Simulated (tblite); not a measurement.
# SO3 (sulfur trioxide): GFN2-xTB

What is the electronic atomisation energy of SO3 (sulfur trioxide) at GFN2-xTB? 

The calculation is run with tblite 0.8.0.

10 further runs of the same task are left out: 1 that didn't finish, 9 set aside as unsound or not needed.

**Experimental background.**

From NIST-JANAF tables, for the gas at 298.15 K: atomisation enthalpy 1420.43 kJ/mol.

How close the calculation comes is told below.

## (1) The molecule

SO3 has 4 atoms, charge 0, and is taken as a singlet. As SMILES, `O=S(=O)=O`. Geometry: optimised at GFN2-xTB.

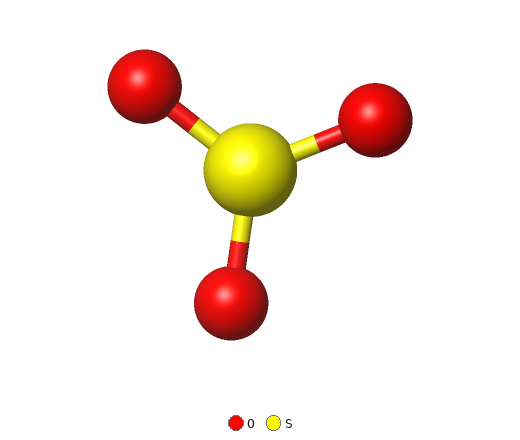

Viewed from a chosen angle; oxygen red, sulfur yellow.

## (2) The harmonic vibrations at GFN2-xTB

The input, start.xyz:

```xyz
4

O     -1.120378    -0.683886     0.536145
S      0.000007    -0.000020    -0.000027
O      1.307548    -0.327332     0.439984
O     -0.187176     1.011237    -0.976112
```

The input, calc.py:

```python
import json
import numpy as np
from tblite.interface import Calculator
from tblite.interface import symbols_to_numbers
from ase.data import atomic_masses

symbols = list(map(str, np.loadtxt("start.xyz", skiprows=2, usecols=0, dtype=str, ndmin=1)))
numbers = np.array(symbols_to_numbers(symbols))
positions = np.loadtxt("start.xyz", skiprows=2, usecols=(1, 2, 3), ndmin=2) / 0.52917721

calculator = Calculator("GFN2-xTB", numbers, positions, charge=0, uhf=0)
calculator.set("verbosity", 0)
calculator.set("accuracy", 0.01)
sp = calculator.singlepoint()
h = 0.005  # bohr
n = positions.size
H, D = np.zeros((n, n)), np.zeros((n, 3))
for a in range(n):
    g, d = [], []
    for sign in (1, -1):
        x = positions.ravel().copy()
        x[a] += sign * h
        calculator.update(x.reshape(-1, 3))
        y = calculator.singlepoint()
        g.append(y.get('gradient').ravel())
        d.append(y.get('dipole'))
    H[a], D[a] = (g[0] - g[1]) / (2 * h), (d[0] - d[1]) / (2 * h)
mass = np.repeat(atomic_masses[numbers], 3)
H = (H + H.T) / 2 / np.sqrt(np.outer(mass, mass))
# project out translations and rotations
com = positions - atomic_masses[numbers] @ positions / atomic_masses[numbers].sum()
T = [np.tile(v, len(numbers)) for v in np.eye(3)] + [np.cross(com, v).ravel() for v in np.eye(3)]
U, sv, _ = np.linalg.svd((np.array(T) * np.sqrt(mass)).T)
Q = U[:, (sv > 1e-3 * sv.max()).sum():]
w, V = np.linalg.eigh(Q.T @ H @ Q)
freq = np.sign(w) * np.sqrt(np.abs(w)) * 5140.487
inten = (((Q @ V).T / np.sqrt(mass)) @ D) ** 2
inten = inten.sum(axis=1) * 974.88
print(f"E = {sp.get('energy'):.8f} Eh, max gradient {np.abs(sp.get('gradient')).max():.2e} Eh/bohr")
print("mode   frequency/cm^-1   IR/(km/mol)")
for i, (v, s) in enumerate(zip(freq, inten), 1):
    print(f"{i:4d} {v:14.2f} {s:14.3f}")
zpe = freq[freq > 0].sum() / 2 / 219474.63
print(f"imaginary modes: {(freq < -10).sum()}, zero-point energy {zpe:.6f} Eh = {zpe * 2625.4996:.4f} kJ/mol")
out = {k: np.asarray(sp.get(k)).tolist() for k in ("energy", "gradient", "charges", "dipole", "orbital-energies", "orbital-occupations")}
out.update(symbols=symbols, positions=(positions * 0.529177210903).tolist(), frequencies=freq.tolist(), intensities=inten.tolist(), zpe=zpe)
json.dump(out, open("results.json", "w"))
```

Launch:

```console
$ python calc.py
```

Output:

```text
E = -15.40045542 Eh, max gradient 7.31e-06 Eh/bohr
mode   frequency/cm^-1   IR/(km/mol)
   1         388.70        191.165
   2         479.23         91.796
   3         479.23         91.795
   4        1032.38          0.000
   5        1309.91        421.297
   6        1309.93        421.300
imaginary modes: 0, zero-point energy 0.011389 Eh = 29.9029 kJ/mol
```

Run time: 0.36 s. Hardware: 1 thread of Arm Neoverse N1, shared host.

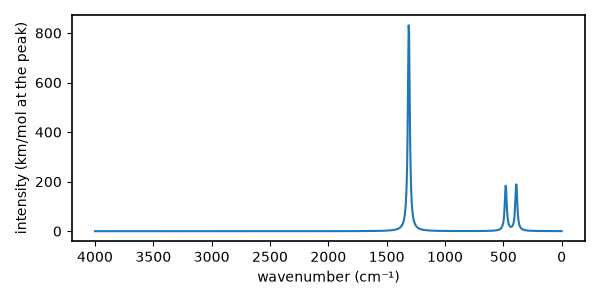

Harmonic infrared spectrum, unscaled, lines broadened by 10 cm⁻¹.

## (3) The O atom: a single-point energy at GFN2-xTB

The input, calc.py:

```python
import json
import numpy as np
from tblite.interface import Calculator

symbols = ["O"]
numbers = np.array([8])
positions = np.array([  # bohr
    [0.000000, 0.000000, 0.000000],
])

calc = Calculator("GFN2-xTB", numbers, positions, charge=0, uhf=2)
calc.set("accuracy", 0.1)
calc.add("spin-polarization", 1.0)
res = calc.singlepoint()

print(f"E(total): {res.get('energy') * 2625.4996:.8f} kJ/mol")
eps = np.atleast_2d(res.get("orbital-energies")) * 27.211386
occ = np.atleast_2d(res.get("orbital-occupations"))
filled = occ.sum(axis=0) if eps.shape[0] == 1 else occ[0]
homo = np.nonzero(filled > 0.5)[0].max()
print("  MO   occupation   energy/eV")
for i in range(max(0, homo - 4), min(eps.shape[1], homo + 5)):
    print(f"{i + 1:4d} {filled[i]:10.4f} {eps[0, i]:12.4f}")
mu = res.get("dipole") * 2.541746
print(f"dipole: {np.linalg.norm(mu):.4f} D, components " + " ".join(f"{c:.4f}" for c in mu))
q = res.get("charges")
print("Charges:", " ".join(f"{s}{i + 1}={c:+.4f}" for i, (s, c) in enumerate(zip(symbols, q))))
out = {k: np.asarray(res.get(k)).tolist() for k in ("energy", "gradient", "charges", "dipole", "orbital-energies", "orbital-occupations")}
out.update(symbols=symbols, positions=(positions * 0.529177210903).tolist())
json.dump(out, open("results.json", "w"))
```

Run the same way, it converges to -3.82331 Eh (log not shown).

## (4) The S atom: a single-point energy at GFN2-xTB

The input, calc.py:

```python
import json
import numpy as np
from tblite.interface import Calculator

symbols = ["S"]
numbers = np.array([16])
positions = np.array([  # bohr
    [0.000000, 0.000000, 0.000000],
])

calculator = Calculator("GFN2-xTB", numbers, positions, charge=0, uhf=2)
calculator.set("verbosity", 0)
calculator.set("accuracy", 0.1)
calculator.add("spin-polarization", 1.0)
res = calculator.singlepoint()

print(f"Energy: {res.get('energy') * 627.5095:.8f} kcal/mol")
eps = np.atleast_2d(res.get("orbital-energies")) * 27.211386
occ = np.atleast_2d(res.get("orbital-occupations"))
filled = occ.sum(axis=0) if eps.shape[0] == 1 else occ[0]
homo = np.nonzero(filled > 0.5)[0].max()
print(f"HOMO {eps[0, homo]:.4f} eV")
if homo + 1 < eps.shape[1]:
    print(f"LUMO {eps[0, homo + 1]:.4f} eV, gap {eps[0, homo + 1] - eps[0, homo]:.4f} eV")
mu = res.get("dipole") * 2.541746
print(f"Dipole moment: {np.linalg.norm(mu):.4f} D, components " + " ".join(f"{c:.4f}" for c in mu))
q = res.get("charges")
print("Charges:", " ".join(f"{s}{i + 1}={c:+.4f}" for i, (s, c) in enumerate(zip(symbols, q))))
out = {k: np.asarray(res.get(k)).tolist() for k in ("energy", "gradient", "charges", "dipole", "orbital-energies", "orbital-occupations")}
out.update(symbols=symbols, positions=(positions * 0.529177210903).tolist())
json.dump(out, open("results.json", "w"))
```

Run the same way, it converges to -3.17746 Eh (log not shown).

## (5) Results

Level: GFN2-xTB.

| quantity | value |
| --- | --- |
| molecule: total energy | -15.40046 Eh |
| molecule: dipole moment | 0.00 D |
| molecule: HOMO energy | -13.52 eV |
| molecule: LUMO energy | -9.07 eV |
| molecule: HOMO–LUMO gap | 4.45 eV |
| molecule: largest force on an atom | 0.001 eV/Å |
| molecule: lowest harmonic wavenumber | 389 cm⁻¹ |
| molecule: highest harmonic wavenumber | 1310 cm⁻¹ |
| molecule: zero-point energy | 29.9 kJ/mol |
| O atom: total energy | -3.82331 Eh |
| O atom: dipole moment | 0.00 D |
| O atom: HOMO energy (as the program lists it) | -17.02 eV |
| O atom: largest force on an atom | 0.000 eV/Å |
| S atom: total energy | -3.17746 Eh |
| S atom: dipole moment | 0.00 D |
| S atom: HOMO energy (as the program lists it) | -12.22 eV |
| S atom: LUMO energy (as the program lists it) | -1.08 eV |
| S atom: largest force on an atom | 0.000 eV/Å |
| electronic atomisation energy | 20.492 eV |

Taking the molecule apart into free atoms costs 20.49 eV (1977 kJ/mol), before zero-point energy and without spin-orbit coupling. With the thermal term of GFN2-xTB and the atoms' spin-orbit lowering this is an atomisation enthalpy of 1957 kJ/mol at 298 K; the measured one is 1420 kJ/mol (NIST-JANAF tables), an error of +536 kJ/mol. Tight-binding and semi-empirical models aren't fitted to free atoms, so this value can be far from the true one. All 6 modes (molecule) are real, so the shape is a minimum at this level.
